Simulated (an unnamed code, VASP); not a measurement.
# BiTeI in two plane-wave programs, part 2 of 2

Aim: how closely do two programs agree when they are given the same cell, functional and k mesh?

VASP 6.6.1 and the unnamed code.

So far: The structure; the unnamed code: band structure, HSE06.

## Step 3: VASP: band structure, HSE06

Level of this step: HSE06; plane waves and PAW (Bi_d, I, Te) (VASP).

The same cell, functional, mesh and smearing now go to VASP, with its own data sets and cutoff.

Lines of VASP's logs that name or quote its potential files are left out.

The input, INCAR:

```
SYSTEM = BiTeI
PREC = Accurate
ENCUT = 350
EDIFF = 1E-06
NELM = 100
ISMEAR = 0
SIGMA = 0.03
LREAL = .FALSE.
ALGO = Normal
LHFCALC = .TRUE.
AEXX = 0.25
GGA = PE
HFSCREEN = 0.2
LASPH = .TRUE.
NBANDS = 20
PRECFOCK = Fast
LORBIT = 11
LWAVE = .FALSE.
LCHARG = .FALSE.
KPAR = 4
```

The input, POSCAR:

```
BiTeI
1.0
    4.3956872641      0.0000000000      0.0000000000
   -2.1978436321      3.8067768378      0.0000000000
    0.0000000000      0.0000000000      7.2227183500
Bi I Te
1 1 1
Direct
    0.0000000000      0.0000000000      0.9213350900
    0.3333333333      0.6666666667      0.2110858600
    0.6666666667      0.3333333333      0.6868790400
```

The input, KPOINTS:

```
Automatic mesh
0
Gamma
4 4 2
0 0 0
```

The input, KPOINTS_OPT:

```
Line mode
10
Line-mode
Reciprocal
  0.00000000   0.00000000   0.00000000 GAMMA
  0.50000000   0.00000000   0.00000000 M

  0.50000000   0.00000000   0.00000000 M
  0.33333333   0.33333333   0.00000000 K

  0.33333333   0.33333333   0.00000000 K
  0.00000000   0.00000000   0.00000000 GAMMA

  0.00000000   0.00000000   0.00000000 GAMMA
  0.00000000   0.00000000   0.50000000 A

  0.00000000   0.00000000   0.50000000 A
  0.50000000   0.00000000   0.50000000 L

  0.50000000   0.00000000   0.50000000 L
  0.33333333   0.33333333   0.50000000 H

  0.33333333   0.33333333   0.50000000 H
  0.00000000   0.00000000   0.50000000 A

  0.50000000   0.00000000   0.50000000 L
  0.50000000   0.00000000   0.00000000 M

  0.33333333   0.33333333   0.00000000 K
  0.33333333   0.33333333   0.50000000 H
```

Potentials, in the order of the species: Bi_d, I and Te (PBE family, release 64).

On the command line:

```
$ mpirun -np 4 vasp_std
```

Numbers of over 12 decimals in the logs are rounded to 6 here.

Output:

```text
[banner, memory and clock lines left out]
running    4 mpi-ranks, on    1 nodes
 distrk:  each k-point on    1 cores,    4 groups
 distr:  one band on    1 cores,    1 groups

 POSCAR found type information on POSCAR BiI Te
 POSCAR found :  3 types and       3 ions
 LDA part: xc-table for (Slater+PW92), standard interpolation
 found WAVECAR, reading the header
 POSCAR, INCAR and KPOINTS ok, starting setup
 FFT: planning ... GRIDC
 FFT: planning ... GRID_SOFT
 FFT: planning ... GRID
 reading WAVECAR
 the WAVECAR file was read successfully
 initial charge from wavefunction
 entering main loop
       N       E                     dE             d eps       ncg     rms          rms(c)
DAV:   1    -0.118051010776E+02   -0.11805E+02   -0.23608E+00   356   0.138E+01    0.109E+01
DAV:   2    -0.118208569994E+02   -0.15756E-01   -0.10636E-01   372   0.202E+00    0.727E+00
DAV:   3    -0.118157352458E+02    0.51218E-02   -0.15673E-02   464   0.920E-01    0.460E+00
DAV:   4    -0.118152282182E+02    0.50703E-03   -0.41651E-03   380   0.428E-01    0.280E+00
DAV:   5    -0.118150910370E+02    0.13718E-03   -0.53649E-04   380   0.198E-01    0.167E+00
DAV:   6    -0.118150109045E+02    0.80132E-04   -0.10328E-04   392   0.911E-02    0.994E-01
DAV:   7    -0.118149949737E+02    0.15931E-04   -0.38057E-05   372   0.420E-02    0.595E-01
DAV:   8    -0.118149939757E+02    0.99801E-06   -0.85748E-06   432   0.188E-02
   1 F= -.11814994E+02 E0= -.11814994E+02  d E =-.588414E-26
 Start KPOINTS_OPT (optional k-point list driver)
k-point batch [1-8\90]
       N       E                     dE             ncg
DAV:   1    -0.104941416829E+03   -0.20720E+04      336
DAV:   2    -0.177759732122E+04   -0.16727E+04      372
DAV:   3    -0.197247261563E+04   -0.19488E+03      368
DAV:   4    -0.198196793024E+04   -0.94953E+01      408
DAV:   5    -0.198220882414E+04   -0.24089E+00      444
DAV:   6    -0.198221471855E+04   -0.58944E-02      456
DAV:   7    -0.198221480315E+04   -0.84604E-04      436
DAV:   8    -0.198221480428E+04   -0.11252E-05      292
DAV:   9    -0.198221480434E+04   -0.66708E-07      236
[...]
k-point batch [89-90\90]
       N       E                     dE             ncg
DAV:   1     0.423843509671E+04   -0.14542E+04       80
DAV:   2     0.383531701231E+04   -0.40312E+03       92
DAV:   3     0.379142096211E+04   -0.43896E+02       92
DAV:   4     0.378956890517E+04   -0.18521E+01      120
DAV:   5     0.378953883610E+04   -0.30069E-01      112
DAV:   6     0.378953808319E+04   -0.75291E-03      128
DAV:   7     0.378953807153E+04   -0.11657E-04      108
DAV:   8     0.378953807138E+04   -0.14315E-06       72
```

OUTCAR, selected parts (step 3):

```text
ion  position               nearest neighbor table
   1  0.000  0.000  0.921-   3 3.05   3 3.05   3 3.05   2 3.29   2 3.29   2 3.29
   2  0.333  0.667  0.211-   1 3.29   1 3.29   1 3.29
   3  0.667  0.333  0.687-   1 3.05   1 3.05   1 3.05

  LATTYP: Found a hexagonal cell.
 ALAT       =     4.3956872641
 C/A-ratio  =     1.6431374472

 Subroutine GETGRP returns: Found  6 space group operations
 (whereof  6 operations were pure point group operations)

The static configuration has the point symmetry C_3v.

 Found      8 irreducible k-points:

   k-points           NKPTS =      8   k-points in BZ     NKDIM =     32   number of bands    NBANDS=     20

   dimension x,y,z NGX =    28 NGY =   28 NGZ =   48
   dimension x,y,z NGXF=    56 NGYF=   56 NGZF=   96

   ENCUT  =  350.0 eV  25.72 Ry    5.07 a.u.   6.71  6.71 11.02*2*pi/ulx,y,z

   NELECT =      28.0000    total number of electrons

 k-points in reciprocal lattice and weights: Automatic mesh
   0.00000000  0.00000000  0.00000000       0.031
   0.25000000  0.00000000  0.00000000       0.188
   0.50000000  0.00000000  0.00000000       0.094
   0.25000000  0.25000000  0.00000000       0.188
   0.00000000  0.00000000  0.50000000       0.031
   0.25000000  0.00000000  0.50000000       0.188
   0.50000000  0.00000000  0.50000000       0.094
   0.25000000  0.25000000  0.50000000       0.188

  exchange ACFDT corr.  =         0.00000000  see jH, gK, PRB 81, 115126

 average (electrostatic) potential at core
       1-101.3836       2 -87.9332       3 -86.2721

 E-fermi :   3.3407

 k-point     1 :       0.0000    0.0000    0.0000
  band No.  band energies     occupation
    ...
     10       1.7778      2.00000
     11       1.7778      2.00000
     12       2.3585      2.00000
     13       2.3585      2.00000
     14       2.4491      2.00000
     15       5.2903      0.00000
     16       5.8747      0.00000
     17       5.8747      0.00000
     18       9.7828      0.00000
     19      10.3733      0.00000
    ...

 k-point     2 :       0.2500    0.0000    0.0000
  band No.  band energies     occupation
    ...
     10       0.5143      2.00000
     11       0.9216      2.00000
     12       2.1161      2.00000
     13       2.3802      2.00000
     14       2.7985      2.00000
     15       5.5420      0.00000
     16       6.3938      0.00000
     17       6.7548      0.00000
     18       9.1366      0.00000
     19      10.6396      0.00000
    ...

 k-point     3 :       0.5000    0.0000    0.0000
  band No.  band energies     occupation
    ...
     10      -0.0705      2.00000
     11       0.3897      2.00000
     12       1.0706      2.00000
     13       2.2180      2.00000
     14       2.5621      2.00000
     15       5.5330      0.00000
     16       6.5880      0.00000
     17       7.7564      0.00000
     18       8.3673      0.00000
     19      11.7592      0.00000
    ...

  energy-cutoff  :      350.00
  volume of cell :      120.86
      direct lattice vectors                 reciprocal lattice vectors
     4.395687264  0.000000000  0.000000000     0.227495711  0.131344710  0.000000000
    -2.197843632  3.806776838  0.000000000     0.000000000  0.262689420  0.000000000
     0.000000000  0.000000000  7.222718350     0.000000000  0.000000000  0.138452028

 POSITION                                       TOTAL-FORCE (eV/Angst)
 -----------------------------------------------------------------------------------
      0.00000      0.00000      6.65454         0.000000      0.000000     -0.132600
     -0.00000      2.53785      1.52461        -0.000000      0.000000     -0.107895
      2.19784      1.26893      4.96113         0.000000     -0.000000      0.240495
 -----------------------------------------------------------------------------------
    total drift:                                0.000017     -0.000029     -0.001530

  FREE ENERGIE OF THE ION-ELECTRON SYSTEM (eV)
  ---------------------------------------------------
  free  energy   TOTEN  =       -11.8149939757 eV

  energy  without entropy=      -11.8149939757  energy(sigma->0) =      -11.81499398

 total charge
# of ion       s       p       d       tot
------------------------------------------
    1        1.671   1.035   9.949  12.654
    2        1.515   2.834   0.012   4.361
    3        1.356   2.069   0.020   3.445
--------------------------------------------------
tot          4.541   5.938   9.981  20.460

[... 3 further parts left out ...]
```

## Step 4: Side by side

Known differences besides the PAW data sets themselves: exact exchange at q = 0 is treated differently, which shows on coarse meshes; VASP keeps PBE cores, the unnamed code makes them for the functional; the data sets hold 48 valence electrons in the unnamed code (default PAW (the set named soft_2) files) and 28 in VASP; the cutoff is 420 eV in the unnamed code and 350 eV in VASP; VASP takes a coarser grid for exact exchange (PRECFOCK = Fast). Total energies have different zeros and are not compared.

The two programs side by side:

| quantity | unnamed code | VASP | difference |
| --- | --- | --- | --- |
| gap over the path points (eV) | 1.786 | 1.761 | +0.024 |

Forces (eV/Å; atoms numbered as in POSCAR):

| atom | unnamed code x, y, z | VASP x, y, z |
| --- | --- | --- |
| Bi1 | 0.000, 0.000, -0.122 | 0.000, 0.000, -0.133 |
| I2 | 0.000, 0.000, -0.106 | 0.000, 0.000, -0.108 |
| Te3 | 0.000, 0.000, 0.229 | 0.000, 0.000, 0.240 |

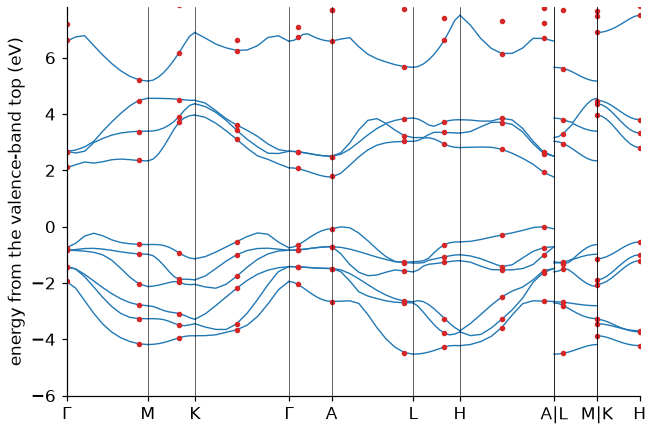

Bands from VASP (lines) and levels from the unnamed code (dots). Dots without a line are higher empty bands that the VASP plot leaves out.

Levels at points of the path, from each program's valence-band top (eV; 4 filled, then empty):

| k (reciprocal lattice) | unnamed code | VASP |
| --- | --- | --- |
| 0.000 0.000 0.000 | -1.42 -0.84 -0.84 -0.76 2.11 2.66 2.66 | -1.42 -0.84 -0.84 -0.75 2.09 2.68 2.68 |
| 0.444 0.000 0.000 | -2.79 -2.04 -0.97 -0.63 2.35 3.36 4.47 | -2.78 -2.03 -0.97 -0.63 2.35 3.38 4.49 |
| 0.389 0.222 0.000 | -3.09 -1.97 -1.88 -0.94 3.71 3.91 4.51 | -3.09 -1.97 -1.87 -0.93 3.72 3.91 4.52 |
| 0.185 0.185 0.000 | -2.20 -1.76 -1.00 -0.54 3.10 3.42 3.61 | -2.19 -1.77 -1.00 -0.54 3.11 3.43 3.61 |
| 0.000 0.000 0.111 | -1.43 -0.82 -0.82 -0.65 2.07 2.64 2.64 | -1.43 -0.82 -0.82 -0.64 2.05 2.66 2.66 |
| 0.000 0.000 0.500 | -1.49 -0.71 -0.71 -0.07 1.79 2.48 2.48 | -1.49 -0.71 -0.71 -0.08 1.76 2.50 2.50 |
| 0.444 0.000 0.500 | -2.64 -1.58 -1.28 -1.27 3.02 3.23 3.82 | -2.64 -1.57 -1.28 -1.27 3.02 3.24 3.84 |
| 0.389 0.222 0.500 | -3.26 -1.27 -1.08 -0.65 2.92 3.35 3.71 | -3.26 -1.27 -1.07 -0.64 2.93 3.34 3.72 |
| 0.185 0.185 0.500 | -2.50 -1.54 -1.42 -0.30 2.75 3.69 3.85 | -2.49 -1.54 -1.42 -0.29 2.75 3.71 3.85 |
| 0.037 0.037 0.500 | -1.57 -1.01 -0.75 0.00 1.96 2.58 2.64 | -1.56 -1.01 -0.75 0.00 1.93 2.60 2.65 |

The forces differ by 5.2 meV/Å r.m.s., which is 5.3 % of the r.m.s. force of 0.10 eV/Å (both taken over all components). Among the levels compared (up to four filled and three empty ones at each point), filled levels agree within 8 meV and empty ones within 24 meV.

## Step 5: VASP: band structure, PBE0

Levels along a path test the potential and the projectors away from the mesh points.

Edit INCAR of step 3 so:

```diff
@@ -12,3 +12,2 @@
 GGA = PE
-HFSCREEN = 0.2
 LASPH = .TRUE.
@@ -16,2 +15,3 @@
 PRECFOCK = Fast
+HFRCUT = -1
 LORBIT = 11
```

POSCAR is that of step 3.

KPOINTS is that of step 3.

KPOINTS_OPT is that of step 3.

On the command line:

```
$ mpirun -np 4 vasp_std
```

Output:

```text
[banner, memory and clock lines left out]
running    4 mpi-ranks, on    1 nodes
[...]
LDA part: xc-table for (Slater+PW92), standard interpolation
 found WAVECAR, reading the header
 POSCAR, INCAR and KPOINTS ok, starting setup
[...]
HFRCUT set to (new)   9.737529
 reading WAVECAR
 the WAVECAR file was read successfully
 initial charge from wavefunction
 entering main loop
       N       E                     dE             d eps       ncg     rms          rms(c)
DAV:   1    -0.131170292358E+02   -0.13117E+02   -0.24328E+00   356   0.139E+01    0.110E+01
DAV:   2    -0.131447228227E+02   -0.27694E-01   -0.12669E-01   372   0.206E+00    0.755E+00
DAV:   3    -0.131387915390E+02    0.59313E-02   -0.15431E-02   476   0.884E-01    0.477E+00
DAV:   4    -0.131379667087E+02    0.82483E-03   -0.60205E-03   376   0.466E-01    0.292E+00
[...]
DAV:  10    -0.131378378650E+02   -0.18028E-05   -0.13336E-06   256   0.701E-03    0.139E-01
DAV:  11    -0.131378392143E+02   -0.13494E-05   -0.67351E-07   228   0.566E-03    0.833E-02
DAV:  12    -0.131378400925E+02   -0.87813E-06   -0.32010E-07   216   0.389E-03
   1 F= -.13137840E+02 E0= -.13137840E+02  d E =-.141610E-15
 Start KPOINTS_OPT (optional k-point list driver)
k-point batch [1-8\90]
       N       E                     dE             ncg
DAV:   1    -0.134477017536E+03   -0.21015E+04      336
DAV:   2    -0.185862776449E+04   -0.17242E+04      372
DAV:   3    -0.205871364812E+04   -0.20009E+03      360
DAV:   4    -0.206804456635E+04   -0.93309E+01      416
DAV:   5    -0.206827702817E+04   -0.23246E+00      452
DAV:   6    -0.206828121317E+04   -0.41850E-02      448
DAV:   7    -0.206828127813E+04   -0.64965E-04      452
DAV:   8    -0.206828127895E+04   -0.81708E-06      276
[...]
k-point batch [89-90\90]
       N       E                     dE             ncg
DAV:   1     0.422870513105E+04   -0.14640E+04       80
DAV:   2     0.381436630257E+04   -0.41434E+03       92
DAV:   3     0.376956281754E+04   -0.44803E+02       92
DAV:   4     0.376772423760E+04   -0.18386E+01      120
DAV:   5     0.376769441443E+04   -0.29823E-01      112
DAV:   6     0.376769366468E+04   -0.74975E-03      124
DAV:   7     0.376769365320E+04   -0.11488E-04      104
DAV:   8     0.376769365305E+04   -0.14185E-06       72
```

From OUTCAR (step 5):

```text
 POSITION                                       TOTAL-FORCE (eV/Angst)
 -----------------------------------------------------------------------------------
      0.00000      0.00000      6.65454         0.000000     -0.000000     -0.146052
     -0.00000      2.53785      1.52461        -0.000000      0.000000     -0.099777
      2.19784      1.26893      4.96113        -0.000000     -0.000000      0.245829
 -----------------------------------------------------------------------------------
    total drift:                               -0.000002     -0.000002     -0.000932

  FREE ENERGIE OF THE ION-ELECTRON SYSTEM (eV)
  ---------------------------------------------------
  free  energy   TOTEN  =       -13.1378400925 eV

  energy  without entropy=      -13.1378400925  energy(sigma->0) =      -13.13784009

[... 2 parts as in an earlier step ...]

[... 1 further part left out ...]
[key lines of the parts left out:]
E-fermi :   2.9955
```

## Step 6: unnamed code: band structure, PBE0

The same cell, functional, mesh and smearing now go to the unnamed code, which takes its cutoff from its data sets.

The input, input.yaml:

```yaml
crystal:
  lattice:
    - [4.3956872641, 0.0, 0.0]
    - [-2.1978436321, 3.8067768378, 0.0]
    - [0.0, 0.0, 7.22271835]
  atoms:
    - { symbol: Bi, position: [0.0, 0.0, 0.92133509] }
    - { symbol: I, position: [0.3333333333, 0.6666666667, 0.21108586] }
    - { symbol: Te, position: [0.6666666667, 0.3333333333, 0.68687904] }
hamiltonian:
  xc: pbe0
  pseudopotentials: { kind: paw }
kpoints:
  mp_grid: { grid: [4, 4, 2] }
  band_path:
    path:
      - [0.0, 0.0, 0.0]
      - [0.44444, 0.0, 0.0]
      - [0.38889, 0.22222, 0.0]
      - [0.18519, 0.18519, 0.0]
      - [0.0, 0.0, 0.11111]
      - [0.0, 0.0, 0.5]
      - [0.44444, 0.0, 0.5]
      - [0.38889, 0.22222, 0.5]
      - [0.18519, 0.18519, 0.5]
      - [0.03704, 0.03704, 0.5]
      - [0.5, 0.0, 0.38889]
      - [0.33333, 0.33333, 0.0]
      - [0.33333, 0.33333, 0.5]
    npoints: 1
scf:
  occupations: { method: gaussian, width: 0.03 }
  n_extra_bands: 7
output:
  forces: true
  stress: true
  eigenvalues: true
  write_density: true
  write_potential: true
  elf: true
  volumetric_format: npy
```

On the command line:

```
$ dft run input.yaml --threads 4 --pin off --max-ram 9216MiB --backend cpu --events-out ev --progress --plain --runs-dir out
```

Output:

```text
[...]
Crystal: 3 atoms, lattice volume = 120.861 Å³
Basis set: ecut = 420 eV, 2347 PW (Γ), exchange–correlation on 60×60×100 points (8 copies of the dense FFT grid, shifted against one another)
Bands: 31, of which v1, the nominal top of the filled ones, is band 24 counted from 1 (23 counted from 0)
Symmetry: 6 space group operations
[...]
k-points: 8 of 32 (time reversal used)
[...]
P = ⅓ Tr σ = -0.4957 GPa (-4.957 kbar)
--- Band table (eV; the first three rows and the last of 8) ---
  k-point 0: bands = [... 20 lower, 4.0433, 4.6501, 4.6501, 4.7235, 8.2326, 8.7859, 8.7859, 12.7672, ... 3 higher]
  k-point 1: bands = [... 20 lower, 3.9737, 4.7820, 4.7820, 5.4476, 7.8961, 8.6041, 8.6041, 12.7405, ... 3 higher]
  k-point 2: bands = [... 20 lower, 3.1691, 4.4023, 4.6719, 5.0933, 8.4769, 9.3143, 9.6999, 12.0763, ... 3 higher]
  k-point 7: bands = [... 20 lower, 2.3907, 4.0297, 4.3023, 5.0597, 8.9500, 9.7505, 9.8774, 12.7231, ... 3 higher]
[key lines of the parts left out:]
Free energy (F): -26898.481319 eV
Fermi energy:    6.671816 eV
```

It took 47 s on 4 threads of Arm Neoverse V2, shared host; peak memory 1.4 GiB.

## Step 7: Side by side

Both answers:

| quantity | unnamed code | VASP | difference |
| --- | --- | --- | --- |
| gap over the path points (eV) | 2.352 | 2.317 | +0.034 |

Forces (eV/Å; atoms numbered as in POSCAR):

| atom | unnamed code x, y, z | VASP x, y, z |
| --- | --- | --- |
| Bi1 | 0.000, 0.000, -0.133 | 0.000, 0.000, -0.146 |
| I2 | 0.000, 0.000, -0.099 | 0.000, 0.000, -0.100 |
| Te3 | 0.000, 0.000, 0.232 | 0.000, 0.000, 0.246 |

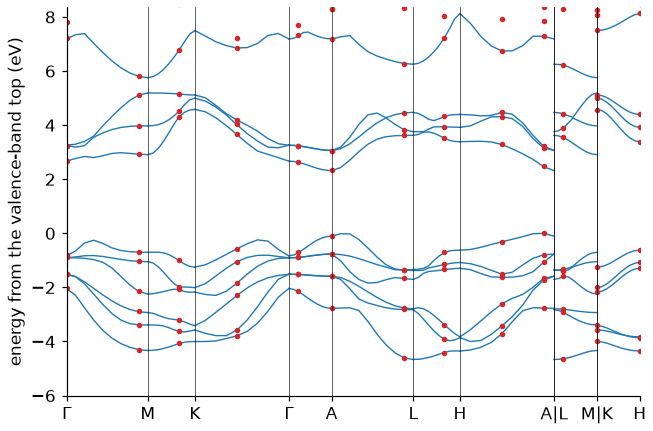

Bands from VASP (lines) and levels from the unnamed code (dots). Dots without a line are higher empty bands that the VASP plot leaves out.

Levels at points of the path, from each program's valence-band top (eV; 4 filled, then empty):

| k (reciprocal lattice) | unnamed code | VASP |
| --- | --- | --- |
| 0.000 0.000 0.000 | -1.50 -0.89 -0.89 -0.82 2.69 3.24 3.24 | -1.51 -0.91 -0.91 -0.84 2.67 3.26 3.26 |
| 0.444 0.000 0.000 | -2.89 -2.14 -1.03 -0.69 2.94 3.97 5.10 | -2.90 -2.15 -1.04 -0.70 2.92 3.97 5.11 |
| 0.389 0.222 0.000 | -3.21 -2.06 -1.97 -1.00 4.31 4.53 5.15 | -3.22 -2.08 -1.98 -1.01 4.31 4.52 5.15 |
| 0.185 0.185 0.000 | -2.30 -1.84 -1.05 -0.57 3.67 4.03 4.21 | -2.31 -1.85 -1.05 -0.58 3.66 4.02 4.19 |
| 0.000 0.000 0.111 | -1.51 -0.88 -0.88 -0.70 2.65 3.22 3.22 | -1.52 -0.89 -0.89 -0.72 2.63 3.23 3.23 |
| 0.000 0.000 0.500 | -1.57 -0.76 -0.76 -0.10 2.35 3.06 3.06 | -1.59 -0.77 -0.77 -0.10 2.32 3.06 3.06 |
| 0.444 0.000 0.500 | -2.75 -1.66 -1.35 -1.34 3.62 3.83 4.43 | -2.76 -1.67 -1.36 -1.36 3.62 3.83 4.45 |
| 0.389 0.222 0.500 | -3.38 -1.34 -1.15 -0.71 3.51 3.95 4.32 | -3.38 -1.35 -1.16 -0.72 3.51 3.94 4.32 |
| 0.185 0.185 0.500 | -2.61 -1.61 -1.49 -0.31 3.30 4.31 4.48 | -2.61 -1.63 -1.51 -0.31 3.28 4.31 4.47 |
| 0.037 0.037 0.500 | -1.65 -1.06 -0.79 0.00 2.50 3.16 3.22 | -1.67 -1.07 -0.80 0.00 2.47 3.16 3.22 |

The forces differ by 6.5 meV/Å r.m.s., which is 6.4 % of the r.m.s. force of 0.10 eV/Å (both taken over all components). Among the levels compared (up to four filled and three empty ones at each point), filled levels agree within 18 meV and empty ones within 36 meV.

## Step 8: Results

```json
{
 "difference in gap over the path points (band structure, HSE06)": "0.024 eV",
 "difference in gap over the path points (band structure, PBE0)": "0.034 eV",
 "r.m.s. force difference (band structure, PBE0)": "6.5 meV/Å"
}
```

**Reading.** The r.m.s. force difference is 6.5 meV/Å (band structure, PBE0), within the 12 meV/Å picked in this series as the mark of a large difference. Differences of this kind measure data sets and numerical settings, not the functional's error against experiment.

[Lines on the potential files, build, host, timing and source positions are cut from VASP's logs without a mark.]

[Logs are printed without paths, hosts, clocks, repeated set-up lines and the standing remarks that a program may print on its own settings, such as how far it seeks lower states.]

[Hosts, paths, dates, database ids (printed as entryN), source tags and the programs' standing remarks are cut or masked in the printed files.]
